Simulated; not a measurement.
**Charge state −1 of Cl_i (6-fold void) in YWClO4 (C2/m)**

Aim: the structure, spin and electronic states of Cl_i (6-fold void) in YWClO4 (C2/m) with charge −1. The model is a cell of 56 host atoms with 1 Cl put in.

Main program and level: unnamed code; plane-wave PAW DFT, PBEsol and r2SCAN; relaxation and single points of a defect supercell at fixed charge in a uniform background.

## Step 1: Set-up

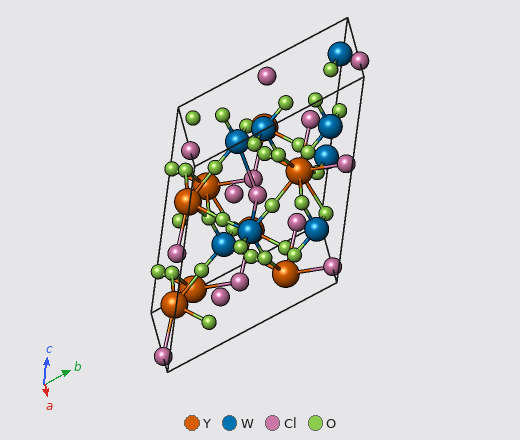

The cell as given, slightly off an axis (yttrium orange, tungsten blue, chlorine pink, oxygen green). Bonds to atoms that aren't drawn are left out. Some periodic images of atoms are drawn too.

The cell holds 57 atoms: 8 Y, 8 W, 9 Cl and 32 O. Cell: a = 9.953 Å, b = 10.405 Å, c = 12.530 Å, α = 50.4°, β = 75.5°, γ = 75.9°. It derives from YWClO4 (space group C2/m). Nearest the centre at fractional (0.383, 0.613, 0.876): Cl57 at 0.00 Å, O56 at 2.58 Å, Cl18 at 2.59 Å, Cl22 at 2.59 Å, O29 at 2.65 Å, O28 at 2.68 Å, O49 at 2.75 Å, W16 at 2.94 Å. The cell carries charge −1.

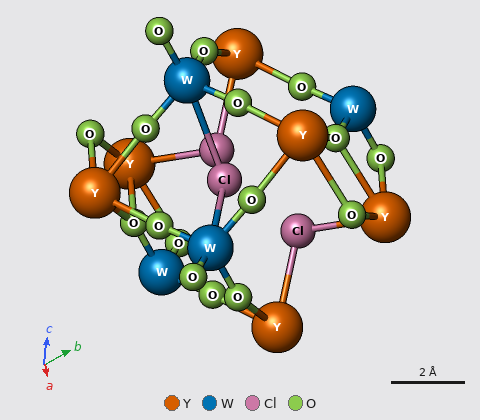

The atoms within 5 Å of the centre.

Structure file:

```xyz
57
Lattice="-2.0590 7.2495 6.5019 8.1611 0.0000 6.4543 10.2201 7.2495 -0.0476" Properties=species:S:1:pos:R:3 pbc="T T T"
Y     7.1541    3.6247    2.4806
Y    12.2642    7.2495    2.4568
Y    10.2052    7.2495    8.9587
Y    15.3152   10.8742    8.9349
Y     1.0070    3.6247    3.9737
Y     6.1170    7.2495    3.9499
Y     4.0580    7.2495   10.4518
Y     9.1681   10.8742   10.4280
W     4.9354    3.6247    4.9435
W    10.0455    7.2495    4.9197
W     7.9865    7.2495   11.4216
W    13.0965   10.8742   11.3978
W     3.2257    3.6247    1.5107
W     8.3357    7.2495    1.4869
W     6.2767    7.2495    7.9888
W    11.3868   10.8742    7.9650
Cl    7.7050    3.6247    8.1773
Cl   12.8150    7.2495    8.1535
Cl    2.5949    7.2495    8.2011
Cl    7.7050   10.8742    8.1773
Cl    8.6172    3.6247    4.7313
Cl   13.7273    7.2495    4.7075
Cl    3.5072    7.2495    4.7551
Cl    8.6172   10.8742    4.7313
O     4.9336    3.6247    1.9818
O    10.0436    7.2495    1.9580
O     7.9847    7.2495    8.4599
O    13.0947   10.8742    8.4361
O     3.2275    3.6247    4.4725
O     8.3375    7.2495    4.4487
O     6.2785    7.2495   10.9506
O    11.3886   10.8742   10.9268
O     2.3377    2.2357    2.2216
O     7.4478    5.8605    2.1978
O     5.3888    5.8605    8.6997
O    10.4988    9.4852    8.6759
O     5.8234    5.0138    4.2326
O    10.9334    8.6385    4.2088
O     8.8744    8.6385   10.7107
O    13.9845   12.2633   10.6869
O     5.8234    2.2357    4.2326
O    10.9334    5.8605    4.2088
O     0.7133    5.8605    4.2564
O     5.8234    9.4852    4.2326
O    10.4988    5.0138    8.6759
O    15.6089    8.6385    8.6521
O     5.3888    8.6385    8.6997
O    10.4988   12.2633    8.6759
O     5.0524    3.6247    6.6967
O    10.1625    7.2495    6.6729
O    -0.0576    7.2495    6.7205
O     5.0524   10.8742    6.6967
O    11.2698    3.6247    6.2119
O    16.3798    7.2495    6.1881
O     6.1597    7.2495    6.2357
O    11.2698   10.8742    6.2119
Cl   13.1647    9.1285    6.4048
```

Screening for the image-charge correction: ε∞ = principal values (3.38, 3.65, 3.81), ε0 = principal values (8.78, 8.84, 9.64), computed on the host (DFPT, PBEsol).

The cell's shortest repeat is 10.0 Å.

## Step 2: Relaxation, PBEsol

Each atom starts 0.05 Å or so off its site in a random direction. Forces are taken at one point at (¼, ¼, ¼). The cell holds 1 electron more than the neutral one, with a uniform background that keeps it neutral on the whole.

Input file qm1.relax/input.yaml:

```yaml
crystal:
  lattice:
    - [-2.05898538, 7.24948739, 6.50188283]
    - [8.16109766, 0.0, 6.45428164]
    - [10.22008304, 7.24948739, -0.04760119]
  atoms:
    - { symbol: "Y", position: [0.05459901, 0.33261389, 0.44540099] }
    - { symbol: "Y", position: [0.05459901, 0.33261389, 0.94540099] }
    - { symbol: "Y", position: [0.55459901, 0.83261389, 0.44540099] }
    - { symbol: "Y", position: [0.55459901, 0.83261389, 0.94540099] }
    - { symbol: "Y", position: [0.44540099, 0.16738611, 0.05459901] }
    - { symbol: "Y", position: [0.44540099, 0.16738611, 0.55459901] }
    - { symbol: "Y", position: [0.94540099, 0.66738611, 0.05459901] }
    - { symbol: "Y", position: [0.94540099, 0.66738611, 0.55459901] }
    - { symbol: W, position: [0.31397809, 0.45100973, 0.18602191] }
    - { symbol: W, position: [0.31397809, 0.45100973, 0.68602191] }
    - { symbol: W, position: [0.81397809, 0.95100973, 0.18602191] }
    - { symbol: W, position: [0.81397809, 0.95100973, 0.68602191] }
    - { symbol: W, position: [0.18602191, 0.04899027, 0.31397809] }
    - { symbol: W, position: [0.18602191, 0.04899027, 0.81397809] }
    - { symbol: W, position: [0.68602191, 0.54899027, 0.31397809] }
    - { symbol: W, position: [0.68602191, 0.54899027, 0.81397809] }
    - { symbol: Cl, position: [0.37814622, 0.88691767, 0.12185378] }
    - { symbol: Cl, position: [0.37814622, 0.88691767, 0.62185378] }
    - { symbol: Cl, position: [0.87814622, 0.38691767, 0.12185378] }
    - { symbol: Cl, position: [0.87814622, 0.38691767, 0.62185378] }
    - { symbol: Cl, position: [0.12185378, 0.61308233, 0.37814622] }
    - { symbol: Cl, position: [0.12185378, 0.61308233, 0.87814622] }
    - { symbol: Cl, position: [0.62185378, 0.11308233, 0.37814622] }
    - { symbol: Cl, position: [0.62185378, 0.11308233, 0.87814622] }
    - { symbol: O, position: [0.13192193, 0.17686858, 0.36807807] }
    - { symbol: O, position: [0.13192193, 0.17686858, 0.86807807] }
    - { symbol: O, position: [0.63192193, 0.67686858, 0.36807807] }
    - { symbol: O, position: [0.63192193, 0.67686858, 0.86807807] }
    - { symbol: O, position: [0.36807807, 0.32313142, 0.13192193] }
    - { symbol: O, position: [0.36807807, 0.32313142, 0.63192193] }
    - { symbol: O, position: [0.86807807, 0.82313142, 0.13192193] }
    - { symbol: O, position: [0.86807807, 0.82313142, 0.63192193] }
    - { symbol: O, position: [0.17712709, 0.16674738, 0.13126949] }
    - { symbol: O, position: [0.17712709, 0.16674738, 0.63126949] }
    - { symbol: O, position: [0.67712709, 0.66674738, 0.13126949] }
    - { symbol: O, position: [0.67712709, 0.66674738, 0.63126949] }
    - { symbol: O, position: [0.32287291, 0.33325262, 0.36873051] }
    - { symbol: O, position: [0.32287291, 0.33325262, 0.86873051] }
    - { symbol: O, position: [0.82287291, 0.83325262, 0.36873051] }
    - { symbol: O, position: [0.82287291, 0.83325262, 0.86873051] }
    - { symbol: O, position: [0.13126949, 0.52485604, 0.17712709] }
    - { symbol: O, position: [0.13126949, 0.52485604, 0.67712709] }
    - { symbol: O, position: [0.63126949, 0.02485604, 0.17712709] }
    - { symbol: O, position: [0.63126949, 0.02485604, 0.67712709] }
    - { symbol: O, position: [0.36873051, 0.97514396, 0.32287291] }
    - { symbol: O, position: [0.36873051, 0.97514396, 0.82287291] }
    - { symbol: O, position: [0.86873051, 0.47514396, 0.32287291] }
    - { symbol: O, position: [0.86873051, 0.47514396, 0.82287291] }
    - { symbol: O, position: [0.41610313, 0.61900299, 0.08389687] }
    - { symbol: O, position: [0.41610313, 0.61900299, 0.58389687] }
    - { symbol: O, position: [0.91610313, 0.11900299, 0.08389687] }
    - { symbol: O, position: [0.91610313, 0.11900299, 0.58389687] }
    - { symbol: O, position: [0.08389687, 0.88099701, 0.41610313] }
    - { symbol: O, position: [0.08389687, 0.88099701, 0.91610313] }
    - { symbol: O, position: [0.58389687, 0.38099701, 0.41610313] }
    - { symbol: O, position: [0.58389687, 0.38099701, 0.91610313] }
  supercell: [1, 1, 1]
  defects:
    - { interstitial: { symbol: Cl, position: [0.383192, 0.61277, 0.876004] } }
total_charge: -1
basis:
  ecutwfc: 420
  xc_grid: 2
hamiltonian:
  xc: pbesol
  pseudopotentials: { kind: paw, paw: { folder: soft_1 }, xc_functional: pbe }
kpoints:
  mp_grid: { grid: [1, 1, 1], shift: [0.25, 0.25, 0.25] }
scf:
  occupations: { method: fixed }
  max_iter: 80
output:
  forces: true
  charged_corrections:
    epsilon: [[3.76, 0.0, 0.07], [0.0, 3.38, 0.0], [0.07, 0.0, 3.7]]
    static_epsilon: [[9.63, 0.0, -0.08], [0.0, 8.78, 0.0], [-0.08, 0.0, 8.85]]
relax:
  f_tol: 0.02
  max_steps: 80
  random_displacement: { amplitude: 0.05, seed: 665 }
checkpoint:
  write: "../qm1.relax.run"
  compress: false
  write_wavefunctions: true
  write_every: 100000
```

Run with:

```console
$ dft run input.yaml --threads 4 --pin off --max-ram 7536MiB --backend cpu --events-out ev --progress --plain --runs-dir out
```

Numbers of over 12 decimals in the logs are rounded to 6 here.

The program printed:

```text
[... repeated set-up lines and file paths are left out, and long positions are rounded to six places ...]
Engine: dft, aarch64-unknown-linux-gnu
Pseudopotentials: kind: paw
Pseudopotential: Y, paw, valence charge 11, recommended cutoff 420 eV (normal), soft_1/Y.paw
Pseudopotential: W, paw, valence charge 14, recommended cutoff 420 eV (normal), soft_1/W.paw
Pseudopotential: Cl, paw, valence charge 7, recommended cutoff 420 eV (normal), soft_1/Cl.paw
Pseudopotential: O, paw, valence charge 6, recommended cutoff 420 eV (normal), soft_1/O.paw
Functional definition: PBEsol
  exchange = pbesol_x
  correlation = pbesol_c
Crystal: 57 atoms, lattice volume = 962.033 Å³
Basis set: ecut = 420 eV, 18833 PW (Γ), exchange–correlation on 144×144×180 points (8 copies of the dense FFT grid, shifted against one another)
Bands: 285, of which v1, the nominal top of the filled ones, is band 228 counted from 1 (227 counted from 0)
Symmetry: 1 space group operations
k-points: 1
Non-local potential: Y, projectors of the file, l = 0: 3, l = 1: 2, l = 2: 2, l = 3: 1
Non-local potential: W, projectors of the file, l = 0: 3, l = 1: 2, l = 2: 2, l = 3: 1
Non-local potential: Cl, projectors of the file, l = 0: 2, l = 1: 2, l = 2: 1
Non-local potential: O, projectors of the file, l = 0: 2, l = 1: 2, l = 2: 1
PAW form: soft (Blöchl's): semilocal exchange-correlation on the pseudo side does not see the compensation charge
PAW frozen core: Y, regenerated for the run's functional, and the local potential with it (the file was generated under x = pbe(κ = 0.804, μ = 0.219515), c = pbe(β = 0.066725))
PAW frozen core: W, regenerated for the run's functional, and the local potential with it (the file was generated under x = pbe(κ = 0.804, μ = 0.219515), c = pbe(β = 0.066725))
PAW frozen core: Cl, regenerated for the run's functional, and the local potential with it (the file was generated under x = pbe(κ = 0.804, μ = 0.219515), c = pbe(β = 0.066725))
PAW frozen core: O, regenerated for the run's functional, and the local potential with it (the file was generated under x = pbe(κ = 0.804, μ = 0.219515), c = pbe(β = 0.066725))
PAW one-centre angular grid: Y, 590 points (default); XC on 64 Gauss nodes
PAW one-centre angular grid: W, 590 points (default); XC on 64 Gauss nodes
PAW one-centre angular grid: Cl, 110 points (default); XC on 64 Gauss nodes
PAW one-centre angular grid: O, 110 points (default); XC on 64 Gauss nodes
Initial density: superposition of atomic densities (chi_scale 0.1, normalization cell, long waves kept (reshape's long-wave potential 0.10 eV rms))
Initial wavefunctions: pseudopotential atomic-orbital guess
Functional: x = pbesol(κ = 0.804, μ = 0.123457), c = pbesol(β = 0.046)
SCF iter   1: F=—  HF=-139997.910906 eV  |F-HF|=—  |Δ(HF+E_count)|=         —  Δρ=7.81e-2  dr2=1.20e2  ethr=3.10e-3  ⟨swp⟩=5.0  Hψ=803  notcnv=0  defer=54
preconditioner: auto → Resta (q_TF=auto, 2.409 Å⁻¹)  ε∞=4.7  [insulator: Δε(μ)=0.695 eV  Ē_g=11.214 eV  n_scr=224 (ndim 8)  ℏωp=21.7 eV  f_vac=0.052  ε∞_Penn≈4.7]
SCF iter   2: F=—  HF=-139973.826691 eV  |F-HF|=—  |Δ(HF+E_count)|=    2.41e1  Δρ=3.93e-2  dr2=1.41e1  ethr=3.10e-3  ⟨swp⟩=3.0  Hψ=514  notcnv=0  defer=54
SCF iter   3: F=—  HF=-139970.945247 eV  |F-HF|=—  |Δ(HF+E_count)|=    2.88e0  Δρ=1.67e-2  dr2=4.50e0  ethr=3.08e-3  ⟨swp⟩=2.0  Hψ=433  notcnv=0  defer=51
SCF iter   4: F=—  HF=-139970.061431 eV  |F-HF|=—  |Δ(HF+E_count)|=   8.84e-1  Δρ=6.37e-3  dr2=5.35e-1  ethr=9.86e-4  ⟨swp⟩=3.0  Hψ=362  notcnv=0  defer=55
SCF iter   5: F=—  HF=-139970.065802 eV  |F-HF|=—  |Δ(HF+E_count)|=   4.37e-3  Δρ=4.39e-3  dr2=2.00e-1  ethr=1.17e-4  ⟨swp⟩=2.0  Hψ=453  notcnv=0  defer=55
SCF iter   6: F=—  HF=-139970.060091 eV  |F-HF|=—  |Δ(HF+E_count)|=   5.71e-3  Δρ=1.45e-3  dr2=2.50e-2  ethr=4.38e-5  ⟨swp⟩=2.0  Hψ=377  notcnv=0  defer=55
SCF iter   7: F=—  HF=-139970.078203 eV  |F-HF|=—  |Δ(HF+E_count)|=   1.81e-2  Δρ=7.05e-4  dr2=6.35e-3  ethr=5.48e-6  ⟨swp⟩=2.0  Hψ=377  notcnv=0  defer=55
SCF iter   8: F=—  HF=-139970.083743 eV  |F-HF|=—  |Δ(HF+E_count)|=   5.54e-3  Δρ=3.42e-4  dr2=1.33e-3  ethr=1.39e-6  ⟨swp⟩=2.0  Hψ=427  notcnv=0  defer=55
SCF iter   9: F=—  HF=-139970.084626 eV  |F-HF|=—  |Δ(HF+E_count)|=   8.83e-4  Δρ=1.96e-4  dr2=3.97e-4  ethr=2.92e-7  ⟨swp⟩=2.0  Hψ=398  notcnv=0  defer=55
SCF iter  10: F=—  HF=-139970.084954 eV  |F-HF|=—  |Δ(HF+E_count)|=   3.29e-4  Δρ=5.39e-5  dr2=4.44e-5  ethr=8.70e-8  ⟨swp⟩=2.0  Hψ=375  notcnv=0  defer=55
SCF iter  11: F=—  HF=-139970.085067 eV  |F-HF|=—  |Δ(HF+E_count)|=   1.13e-4  Δρ=4.40e-5  dr2=2.01e-5  ethr=2.19e-9  ⟨swp⟩=5.0  Hψ=886  notcnv=0
SCF iter  12: F=-139970.085076 eV  HF=-139970.085076 eV  |F-HF|=1.09e-7  |Δ(HF+E_count)|=   8.74e-6  Δρ=2.09e-5  dr2=4.36e-6  ethr=2.19e-9  ⟨swp⟩=4.0  Hψ=849  notcnv=0
SCF 1 converged in 12 iterations: F = -139970.085076 eV  dr2 = 4.36e-6
  greatest PAW one-centre occupation: 1.000 electrons in one spin orbital (limit 2), on the W atom at site 11 (counted from 0), in its partial waves of l = 0
relax step   1: F+E_penalty+E_count = -139970.08507607 eV  Δ(F+E_penalty+E_count) = +0.000e0 eV  max|allowed force component| = 5.034e0 eV/Å  Δτ_max = 0.0000 Å  (12 SCF iters, dr2 threshold 1.00e-5 eV, accepted)
[...]
relax step   5: F+E_penalty+E_count = -139974.04521073 eV  Δ(F+E_penalty+E_count) = -1.007e-1 eV  max|allowed force component| = 2.530e-1 eV/Å  Δτ_max = 0.2000 Å  (6 SCF iters, dr2 threshold 6.21e-5 eV, accepted)
relax step   6: F+E_penalty+E_count = -139974.06134803 eV  Δ(F+E_penalty+E_count) = -1.614e-2 eV  max|allowed force component| = 2.197e-1 eV/Å  Δτ_max = 0.0906 Å  (7 SCF iters, dr2 threshold 1.96e-5 eV, accepted)
relax step   7: F+E_penalty+E_count = -139974.07157098 eV  Δ(F+E_penalty+E_count) = -1.022e-2 eV  max|allowed force component| = 2.277e-1 eV/Å  Δτ_max = 0.0910 Å  (6 SCF iters, dr2 threshold 1.47e-5 eV, accepted)
relax step   8: F+E_penalty+E_count = -139974.08580038 eV  Δ(F+E_penalty+E_count) = -1.423e-2 eV  max|allowed force component| = 1.177e-1 eV/Å  Δτ_max = 0.1410 Å  (6 SCF iters, dr2 threshold 3.91e-5 eV, accepted)
relax step   9: F+E_penalty+E_count = -139974.08946011 eV  Δ(F+E_penalty+E_count) = -3.660e-3 eV  max|allowed force component| = 6.179e-2 eV/Å  Δτ_max = 0.0268 Å  (7 SCF iters, dr2 threshold 3.70e-6 eV, accepted)
relax step  10: F+E_penalty+E_count = -139974.09088401 eV  Δ(F+E_penalty+E_count) = -1.424e-3 eV  max|allowed force component| = 2.799e-2 eV/Å  Δτ_max = 0.0486 Å  (6 SCF iters, dr2 threshold 1.02e-6 eV, accepted)
relax step  11: F+E_penalty+E_count = -139974.09148020 eV  Δ(F+E_penalty+E_count) = -5.962e-4 eV  max|allowed force component| = 1.714e-2 eV/Å  Δτ_max = 0.0237 Å  (7 SCF iters, accepted)
relax step  12: F+E_penalty+E_count = -139974.09182010 eV  Δ(F+E_penalty+E_count) = -3.399e-4 eV  max|allowed force component| = 1.492e-2 eV/Å  Δτ_max = 0.0385 Å  (8 SCF iters, accepted)
relax step  13: F+E_penalty+E_count = -139974.09202309 eV  Δ(F+E_penalty+E_count) = -2.030e-4 eV  max|allowed force component| = 1.134e-2 eV/Å  Δτ_max = 0.0223 Å  (7 SCF iters, accepted)
[...]
relax step  14: F+E_penalty+E_count = -139974.09243272 eV  Δ(F+E_penalty+E_count) = -4.096e-4 eV  max|allowed force component| = 1.568e-2 eV/Å  Δτ_max = 0.0394 Å  (8 SCF iters, accepted)
NSCF: frozen V_eff on 1 k-points
the band table was solved once a step of the walk had ended and its energy, with any forces and stress, was formed, with the checks that follow a solve (1287 applications of the Hamiltonian). They found nothing against the state; [...]
SCF converged after 8 iterations
Free energy (F): -139974.092433 eV
Harris-Foulkes:  -139974.092433 eV  (|F-HF|=3.26e-8)
Internal energy: -139974.092433 eV  (E = F + TS)
E sigma→0 (E₀):  -139974.092433 eV
Fermi energy:    5.982741 eV
--- Per-component energies (eV) ---
  E_band       = -4213.227081
  E_kinetic    = 12618.368771
  E_local      = -34674.354250  (includes V_loc(G=0)·N_el)
  E_nonlocal   = 2012.946432
  E_hartree    = 13142.642263
  E_xc         = -6752.985603
  E_vxc        = -7416.379256  (∫ρ·V_xc dr)
  E_paw        = -100513.085229  (= ΣΔE_a)
  E_vpaw       = -3039.119067  (= ΣTr[D̂ρ^β])
  E_aug_tail   = 0.027322  (compensation charges beyond the density's cutoff)
  E_ewald      = -25812.452291
  E_core_change = 4.800152  (= ΣΔE_core)
  E_smearing   = -0.000000  (= −TS)
  E_closure    = 0.000000  (closes the sum)
  E_deformation_potential = -13.771290  (in the stress; not in F)
  Σ components = -139974.092433   (vs F -139974.092433, Δ=0.00e0)
--- Forces (eV/Å), atoms counted from 1 ---
  atom   1  Y      0.00035718    -0.00347525    -0.00797850
  atom   2  Y      0.00602973     0.00242326    -0.00120535
  [... 6 atoms left out ...]
  atom   9  W      0.01253735    -0.00887711    -0.01079156
  [... 6 atoms left out ...]
  atom  16  W     -0.00158511    -0.00675607     0.01233464
  [... 1 atom left out ...]
  atom  18  Cl    -0.00052386     0.00290565    -0.00175748
  [... 3 atoms left out ...]
  atom  22  Cl     0.00105595     0.00416008    -0.00225593
  [... 5 atoms left out ...]
  atom  28  O     -0.00285958     0.00073910    -0.00212176
  atom  29  O     -0.00576731     0.00251117    -0.00287817
  [... 8 atoms left out ...]
  atom  38  O      0.00021900     0.00038652    -0.00286357
  [... 10 atoms left out ...]
  atom  49  O      0.00623936     0.00104033     0.00924337
  [... 6 atoms left out ...]
  atom  56  O      0.00403457     0.00160600    -0.01135361
  atom  57  Cl    -0.00210312    -0.00765013     0.00912560
  max |Σ_I F_I| component: 4.88e-5 eV/Å
--- Charged-cell corrections in eV (Makov–Payne, q = -1.000 e, ε = [[9.630, 0.000, -0.080], [0.000, 8.780, 0.000], [-0.080, 0.000, 8.850]]) ---
  F (periodic)     = -139974.092433  (uncorrected; the corrections below are reported, never added to it)
  E_corr1          = +0.229923  (monopole, q²α_M/2ε̄L, of the cell on which ε is isotropic)
  F Makov-Payne    = -139973.862509  (F + E_corr1; no measured alignment; for a localised charge, not one spread in a band: unchecked)
  no potential alignment in this run, which stands beside a crystal: run the host's input off dft write-host-input, and read the two finished runs by dft place-levels (neither reads a slab, a wire or a sheet, whose cell leaves a vacuum)
--- Band table (eV) ---
  k-point 0: bands = ["-68.9554", "-68.9116", "-68.8784", "-68.8644", [... 277 left out ...] "12.0092", "12.0713", "12.0991", "12.1407"]
--- Relaxed structure (14 steps of the walk, 14 accepted, 0 SCFs on fresh bases) ---
  F+E_penalty+E_count = -139974.09243272 eV   max|allowed force component| = 1.568e-2 eV/Å
  atoms:
    - { symbol: Y, position: [0.064127, 0.334144, 0.435996] }
    - { symbol: Y, position: [0.054002, 0.332973, 0.945191] }
    [... 6 atoms left out ...]
    - { symbol: W, position: [0.328120, 0.454421, 0.175337] }
    [... 6 atoms left out ...]
    - { symbol: W, position: [0.687759, 0.543234, 0.818338] }
    [... 1 atom left out ...]
    - { symbol: Cl, position: [0.366101, 0.913136, 0.595801] }
    [... 3 atoms left out ...]
    - { symbol: Cl, position: [0.075613, 0.641127, 0.845804] }
    [... 5 atoms left out ...]
    - { symbol: O, position: [0.652356, 0.665812, 0.876996] }
    - { symbol: O, position: [0.385884, 0.285015, 0.165706] }
    [... 8 atoms left out ...]
    - { symbol: O, position: [0.318730, 0.337961, 0.869570] }
    [... 10 atoms left out ...]
    - { symbol: O, position: [0.452645, 0.584358, 0.129876] }
    [... 6 atoms left out ...]
    - { symbol: O, position: [0.593223, 0.367989, 0.926023] }
    - { symbol: Cl, position: [0.348856, 0.629247, 0.919472] }
```

Wall time 3.1 min (4 threads of Arm Neoverse V1, shared host); peak memory 1.9 GiB; 12 min of CPU time.

(Continued in part 2 of 2.)

[Logs are printed without paths, hosts, clocks, repeated set-up lines and the standing remarks that a program may print on its own settings, such as how far it seeks lower states.]

[Hosts, paths, dates, database ids (printed as entryN), source tags and the programs' standing remarks are cut or masked in the printed files.]

[A defect's name tells the site on which it was built; relaxed atoms can leave that site.]

[For some hosts the program warned that the k-mesh of the response run may be too coarse for force constants and the static dielectric constant; such warnings are not shown here.]
